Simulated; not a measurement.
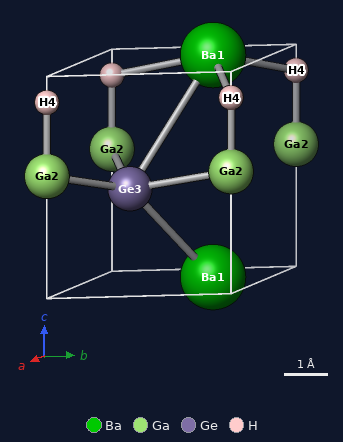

**Figure 1.** The structure (ball-and-stick view of the cell of the calculation, seen slightly off an axis; atoms are numbered from 1 in the order of the input).

**Run report: BaGaGeH, single-point calculation**

System: BaGaGeH (4 atoms in the cell).
Method: DFT, PBE, plane waves, PAW, no spin polarisation.

The structure derives from an entry of the Crystallography Open Database. Figures and captions count atoms from 1; the log counts them from 0 in places.

### The input
```yaml
crystal:
  lattice:
    - [4.3757982845, 0.0, 0.0]
    - [-2.1878991422, 3.7895524762, 0.0]
    - [0.0, 0.0, 5.2687]
  atoms:
    - { symbol: Ba, position: [0.3333333333, 0.6666666667, 0.0] }
    - { symbol: Ga, position: [0.0, 0.0, 0.5506] }
    - { symbol: Ge, position: [0.6666666667, 0.3333333333, 0.4463] }
    - { symbol: H, position: [0.0, 0.0, 0.883] }
kpoints:
  mp_grid: { grid: [8, 8, 6] }
  band_path:
    path:
      - [0.0, 0.0, 0.0]
      - [0.5, 0.0, 0.0]
      - [0.3333333333, 0.3333333333, 0.0]
      - [0.0, 0.0, 0.0]
      - [0.0, 0.0, 0.5]
      - [0.5, 0.0, 0.5]
      - [0.3333333333, 0.3333333333, 0.5]
      - [0.0, 0.0, 0.5]
      - [0.5, 0.0, 0.5]
    npoints: 14
scf:
  occupations: { method: fermi_dirac, width: 0.02 }
hamiltonian:
  xc: pbe
  pseudopotentials: { kind: paw }
output:
  forces: true
  stress: true
  eigenvalues: true
  efg: { contact_densities: true }
  populations: true
  write_density: true
  write_potential: true
  elf: true
  volumetric_format: npy
accuracy: medium
```

Launched with:
```bash
dft run input.yaml --threads 1 --pin off --max-ram 4096MiB --backend cpu --events-out ev --progress --plain --runs-dir out
```

### Log
```
Ba: output.efg is read without spin–orbit coupling, which moves field gradients at and beside such atoms by some per cent and up to a factor of two; PAW files take it under magnetization.noncollinear and magnetization.spin_orbit
Engine: dft, aarch64-unknown-linux-gnu
Pseudopotentials: kind: paw
Pseudopotential: Ba, paw, valence charge 10, recommended cutoff 420 eV (normal), Ba.paw
Pseudopotential: Ga, paw, valence charge 13, recommended cutoff 420 eV (normal), Ga.paw
Pseudopotential: Ge, paw, valence charge 14, recommended cutoff 420 eV (normal), Ge.paw
Pseudopotential: H, paw, valence charge 1, recommended cutoff 420 eV (normal), H.paw
Functional definition: PBE
  parameter kappa = 0.804
  parameter beta = 0.06672455060314922
  exchange = pbe_x(kappa = kappa, mu = beta*pi^2/3)
  correlation = pbe_c(beta = beta)
Crystal: 4 atoms, lattice volume = 87.367 Å³
Basis set: ecut = 420 eV, 1727 PW (Γ), exchange–correlation on 60×60×72 points (8 copies of the dense FFT grid, shifted against one another)
Bands: 23, of which v1, the nominal top of the filled ones, is band 19 counted from 1 (18 counted from 0)
Symmetry: 6 space group operations
Space group: P3m1 (ITA 156), of the structure as read, at distance tolerance 4.4e-5 Å
k-points: 50 of 384 (time reversal used)
Non-local potential: Ba, projectors of the file, l = 0: 3, l = 1: 2, l = 2: 2, l = 3: 2
Non-local potential: Ga, projectors of the file, l = 0: 2, l = 1: 2, l = 2: 3, l = 3: 1
Non-local potential: Ge, projectors of the file, l = 0: 2, l = 1: 2, l = 2: 3, l = 3: 1
Non-local potential: H, projectors of the file, l = 0: 2, l = 1: 1
PAW form: soft (Blöchl's): semilocal exchange-correlation on the pseudo side does not see the compensation charge
PAW one-centre angular grid: Ba, 194 points (default); XC on 64 Gauss nodes
PAW one-centre angular grid: Ga, 590 points (default); XC on 64 Gauss nodes
PAW one-centre angular grid: Ge, 590 points (default); XC on 64 Gauss nodes
PAW one-centre angular grid: H, 110 points (default); XC on 64 Gauss nodes
Initial density: superposition of atomic densities (neutral atoms: chi_scale 0, normalization atom), corrected by the library's trained network
Initial wavefunctions: pseudopotential atomic-orbital guess
Functional: x = pbe(κ = 0.804, μ = 0.2195149727645171), c = pbe(β = 0.06672455060314922)
SCF iter   1: F=—  HF=-14045.463053 eV  |F-HF|=—  |Δ(HF+E_count)|=         —  Δρ=1.80e-3  dr2=3.02e-3  ethr=1.77e-3  ⟨swp⟩=7.9  Hψ=6029  notcnv=0
preconditioner: auto → Kerker (q_TF=auto, 2.375 Å⁻¹)  [metal: Δε(μ)=0.038 eV  Ē_g=16.690 eV  σ=0.020 eV  W_gap=0.41  n_scr=20 (ndim 8)  ℏωp=23.8 eV  f_vac=0.000  D(μ)=0.15/eV (n_scr^D=0)]
SCF iter   2: F=—  HF=-14045.462057 eV  |F-HF|=—  |Δ(HF+E_count)|=   9.96e-4  Δρ=1.25e-3  dr2=1.64e-3  ethr=7.95e-6  ⟨swp⟩=2.0  Hψ=2593  notcnv=0
SCF iter   3: F=—  HF=-14045.462080 eV  |F-HF|=—  |Δ(HF+E_count)|=   2.27e-5  Δρ=5.62e-4  dr2=3.63e-4  ethr=4.31e-6  ⟨swp⟩=2.0  Hψ=2231  notcnv=0
SCF iter   4: F=—  HF=-14045.461945 eV  |F-HF|=—  |Δ(HF+E_count)|=   1.35e-4  Δρ=2.09e-4  dr2=6.16e-5  ethr=9.55e-7  ⟨swp⟩=2.0  Hψ=2045  notcnv=0
SCF iter   5: F=—  HF=-14045.461941 eV  |F-HF|=—  |Δ(HF+E_count)|=   3.43e-6  Δρ=1.08e-4  dr2=2.07e-5  ethr=1.62e-7  ⟨swp⟩=2.0  Hψ=2041  notcnv=0
SCF iter   6: F=—  HF=-14045.461942 eV  |F-HF|=—  |Δ(HF+E_count)|=   9.90e-8  Δρ=6.20e-5  dr2=7.54e-6  ethr=5.44e-8  ⟨swp⟩=2.0  Hψ=2035  notcnv=0
SCF iter   7: F=—  HF=-14045.461940 eV  |F-HF|=—  |Δ(HF+E_count)|=   1.86e-6  Δρ=1.66e-5  dr2=8.74e-7  ethr=1.98e-8  ⟨swp⟩=2.0  Hψ=2050  notcnv=0
SCF iter   8: F=-14045.461939 eV  HF=-14045.461939 eV  |F-HF|=4.72e-8  |Δ(HF+E_count)|=   1.77e-7  Δρ=5.31e-6  dr2=6.88e-8  ethr=2.63e-10  ⟨swp⟩=6.4  Hψ=8241  notcnv=0
SCF 1 converged in 8 iterations: F = -14045.461939 eV  dr2 = 6.88e-8
  greatest PAW one-centre occupation: 0.998 electrons in one spin orbital (limit 2), on the Ge atom at site 2 (counted from 0), in its partial waves of l = 2
```

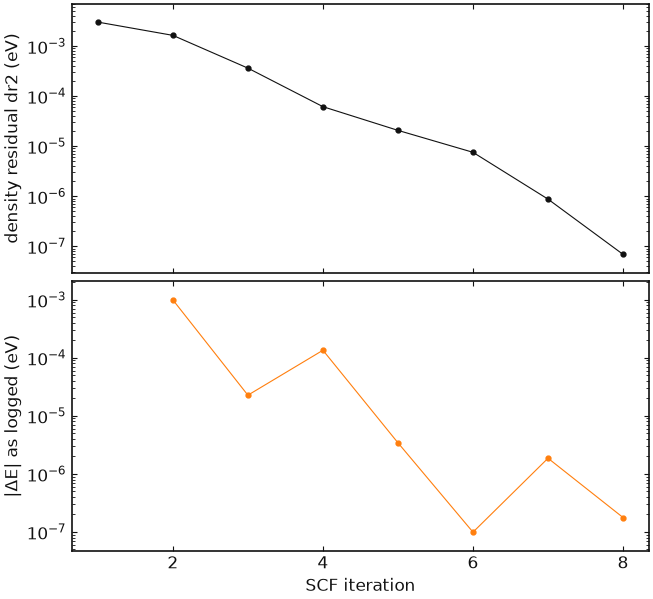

**Figure 2.** Convergence of the self-consistent field: density residual dr2 and size of the energy change against the SCF iteration. The residual falls at every step.

```
NSCF: frozen V_eff on 113 k-points
SCF converged after 8 iterations
Free energy (F): -14045.461939 eV
Harris-Foulkes:  -14045.461939 eV  (|F-HF|=4.72e-8)
Internal energy: -14045.461753 eV  (E = F + TS)
E sigma→0 (E₀):  -14045.461846 eV
Entropy (-TS):   -0.000186 eV (-0.047 meV/atom)
Fermi energy:    8.334767 eV
--- Per-component energies (eV) ---
  E_band       = -237.146854
  E_kinetic    = 409.075173
  E_local      = -5163.076842  (includes V_loc(G=0)·N_el)
  E_nonlocal   = 899.776039
  E_hartree    = 2323.018874
  E_xc         = -322.330221
  E_vxc        = -270.679700  (∫ρ·V_xc dr)
  E_paw        = -9233.624513  (= ΣΔE_a)
  E_vpaw       = -758.265316  (= ΣTr[D̂ρ^β])
  E_aug_tail   = -0.000910  (compensation charges beyond the density's cutoff)
  E_ewald      = -2958.299353
  E_smearing   = -0.000186  (= −TS)
  E_closure    = -0.000000  (closes the sum)
  Σ components = -14045.461939   (vs F -14045.461939, Δ=0.00e0)
--- Forces (eV/Å), atoms counted from 1 ---
  atom   1  Ba     0.00000000    -0.00000000     0.01207084
  atom   2  Ga     0.00000000     0.00000000    -0.01027873
  atom   3  Ge    -0.00000000    -0.00000000    -0.01307900
  atom   4  H     -0.00000000    -0.00000000     0.01125575
  max |Σ_I F_I| component: 3.11e-5 eV/Å
--- Stress (GPa, compression-positive) ---
       -0.242728      -0.000000       0.000000
       -0.000000      -0.242728      -0.000000
        0.000000       0.000000      -0.313223
  P = ⅓ Tr σ = -0.2662 GPa (-2.662 kbar)
--- PAW observables at the nuclei: V_zz in 10²¹ V/m², potentials from the cell's mean, atoms counted from 1 ---
  atom   1  Ba V_zz =    +4.713335   η = 0.0000   by run symmetry: allowed
            electrostatic potential = -9622.820799 V   contact ρ = 2065462.986738 e/Å³
  atom   2  Ga V_zz =    +2.457211   η = 0.0000   by run symmetry: allowed
            electrostatic potential = -4131.966707 V   contact ρ = 187422.399389 e/Å³
  atom   3  Ge V_zz =    -8.597029   η = 0.0000   by run symmetry: allowed
            electrostatic potential = -4322.977217 V   contact ρ = 210256.497009 e/Å³
  atom   4  H  V_zz =    +0.361839   η = 0.0000   by run symmetry: allowed
            electrostatic potential = -44.635402 V   contact ρ = 2.827736 e/Å³
--- Band table (eV; the first three rows and the last of 50) ---
  k-point 0: bands = ["-19.2053", "-15.3578", "-15.3578", "-15.2992", "-15.2992", "-15.2851", "-6.3446", "-6.2843", "-6.2843", "-6.2519", "-6.2519", "-4.5875", "-4.2300", "-4.2300", "-1.3860", "3.8008", "7.1439", "7.8803", "7.8803", "8.7700", "11.7040", "11.7040", "12.3100"]
  k-point 1: bands = ["-19.2046", "-15.3577", "-15.3577", "-15.2993", "-15.2993", "-15.2851", "-6.3437", "-6.2842", "-6.2842", "-6.2522", "-6.2522", "-4.6609", "-4.2281", "-4.2281", "-1.2049", "3.5452", "7.3224", "7.9655", "7.9655", "8.8123", "11.0801", "11.0801", "11.7087"]
  k-point 2: bands = ["-19.2032", "-15.3577", "-15.3577", "-15.2993", "-15.2993", "-15.2851", "-6.3420", "-6.2839", "-6.2839", "-6.2529", "-6.2529", "-4.7934", "-4.2244", "-4.2244", "-0.8223", "3.0369", "7.7613", "8.1701", "8.1701", "8.7467", "10.4245", "10.4245", "11.1621"]
  k-point 49: bands = ["-19.1561", "-15.3576", "-15.3565", "-15.3001", "-15.2991", "-15.2833", "-6.3286", "-6.2990", "-6.2757", "-6.2611", "-6.2477", "-4.7316", "-4.5230", "-4.5150", "0.5474", "1.6836", "5.0016", "6.0394", "7.6636", "11.5288", "11.6362", "12.2892", "12.6920"]
--- Löwdin populations: 4 sites ---
  site symbol       q [e]
     0     Ba      8.2200
     1     Ga     13.4379
     2     Ge     14.7191
     3      H      1.3173
  spilling = 0.008043 (of n_electrons = 38.000000)
```

### File rho_z.tsv
```
# z_ang	rho[e/angstrom^3]
# format = dft-planar-average/11
# lattice	4.375798284	-0.000000000	0.000000000
# lattice	-2.187899142	3.789552476	0.000000000
# lattice	0.000000000	0.000000000	5.268700000
# sites	4
# site	56	0.000000000	2.526368317	0.000000000
# site	31	0.000000000	0.000000000	2.900946220
# site	32	2.187899142	1.263184159	2.351420810
# site	1	0.000000000	0.000000000	4.652262100
0.000000	3.306877e-1
0.146353	3.231568e-1
0.292706	3.145448e-1
0.439058	2.980673e-1
0.585411	2.665793e-1
0.731764	2.219717e-1
0.878117	1.754646e-1
1.024469	1.404428e-1
1.170822	1.229123e-1
1.317175	1.228576e-1
1.463528	1.371405e-1
1.609881	1.674691e-1
1.756233	2.245883e-1
1.902586	3.480862e-1
2.048939	6.159510e-1
2.195292	1.024436e0
2.341644	1.309048e0
2.487997	1.264164e0
2.634350	1.163853e0
2.780703	1.245321e0
2.927056	1.244289e0
3.073408	9.427751e-1
3.219761	5.563863e-1
3.366114	3.119544e-1
3.512467	2.011889e-1
3.658819	1.522650e-1
3.805172	1.298296e-1
3.951525	1.255829e-1
4.097878	1.384304e-1
4.244231	1.705518e-1
4.390583	2.209735e-1
4.536936	2.805937e-1
4.683289	3.282198e-1
4.829642	3.491414e-1
4.975994	3.489323e-1
5.122347	3.401832e-1
```

### File v_z.tsv
```
# z_ang	v_es[eV]	v_tot[eV]
# format = dft-planar-average/11
# xc	pbe
# density_cutoff_ev	1680
# datasets	Ba=:simpson_from_first_knot:soft	Ga=:simpson_from_first_knot:soft	Ge=:simpson_from_first_knot:soft	H=:simpson_from_first_knot:soft
# lattice	4.375798284	-0.000000000	0.000000000
# lattice	-2.187899142	3.789552476	0.000000000
# lattice	0.000000000	0.000000000	5.268700000
# sites	4
# site	56	0.000000000	2.526368317	0.000000000
# site	31	0.000000000	0.000000000	2.900946220
# site	32	2.187899142	1.263184159	2.351420810
# site	1	0.000000000	0.000000000	4.652262100
0.000000	2.650226e-1	-1.000450e1
0.146353	5.694280e-1	-9.503659e0
0.292706	1.228297e0	-8.534243e0
0.439058	2.231961e0	-7.124970e0
0.585411	3.514818e0	-5.408163e0
0.731764	4.997209e0	-3.533869e0
0.878117	6.502915e0	-1.689275e0
1.024469	7.789356e0	-1.149931e-1
1.170822	8.603783e0	8.579316e-1
1.317175	8.871090e0	1.091621e0
1.463528	8.569107e0	5.695319e-1
1.609881	7.701550e0	-6.509206e-1
1.756233	6.507453e0	-2.317056e0
1.902586	5.173808e0	-4.241901e0
2.048939	3.690923e0	-6.311576e0
2.195292	2.242735e0	-8.267001e0
2.341644	1.188492e0	-9.748640e0
2.487997	7.083527e-1	-1.053100e1
2.634350	7.963953e-1	-1.054698e1
2.780703	1.353425e0	-9.864394e0
2.927056	2.284721e0	-8.618607e0
3.073408	3.504787e0	-6.982598e0
3.219761	4.827230e0	-5.151521e0
3.366114	5.990749e0	-3.372937e0
3.512467	7.009888e0	-1.713392e0
3.658819	7.942039e0	-2.594957e-1
3.805172	8.615534e0	6.993859e-1
3.951525	8.775196e0	9.216902e-1
4.097878	8.374063e0	3.906641e-1
4.244231	7.342749e0	-9.759841e-1
4.390583	5.599880e0	-3.181391e0
4.536936	3.614222e0	-5.657520e0
4.683289	2.001628e0	-7.728438e0
4.829642	1.050728e0	-9.037883e0
4.975994	5.957899e-1	-9.701372e0
5.122347	3.370322e-1	-1.001136e1
```

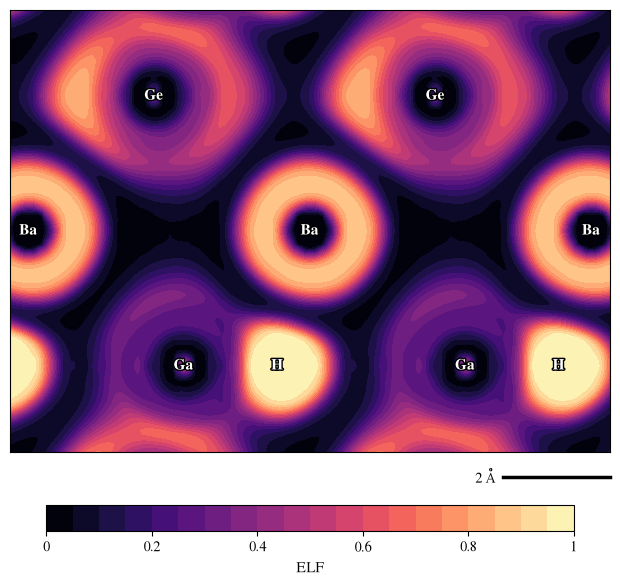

**Figure 3.** Electron localisation function on the (110) plane of the conventional cell. The section cuts through Ba, Ga, Ge and H sites. Ga–H (1.75 Å): the ELF climbs to about 1 towards the hydrogen, as it does in any bond to H. Ba–H (2.60 Å): the ELF climbs to about 1 towards the hydrogen. Ba–Ge (3.45 Å): the ELF peaks at about 0.60 in the valence shell of Ge, 1.3 Å from its nucleus, and drops to about 0.10 between the two atoms, which marks ionic bonding with no shared pair. Ba–Ge (3.86 Å): the ELF peaks at about 0.55 in the valence shell of Ge, 1.4 Å from its nucleus, and drops to about 0.10 between the two atoms (ionic bonding with no shared pair). The strong features right at Ba and Ga lie inside the PAW spheres (semicore, d or f shells) and say nothing about bonding. The fields are those of the smooth PAW valence density.

### Results in brief

| quantity | value |
| --- | --- |
| outcome | converged |
| space group (tolerance 0.01 Å) | P3m1 (156) |
| electrons treated | 38 |
| free energy | −14045.4619 eV |
| Fermi energy | 8.335 eV |
| pressure | −0.27 GPa |
| largest force (length of the vector) | 0.013 eV/Å |
| hardware | 1 thread of Arm Neoverse V1, 24 GiB of memory available, shared host |
| wall time | 31 s |
| peak memory | 0.48 GiB |

Settings chosen away from the usual ones: accuracy = "medium". The program warns: the field gradients leave out spin–orbit coupling.
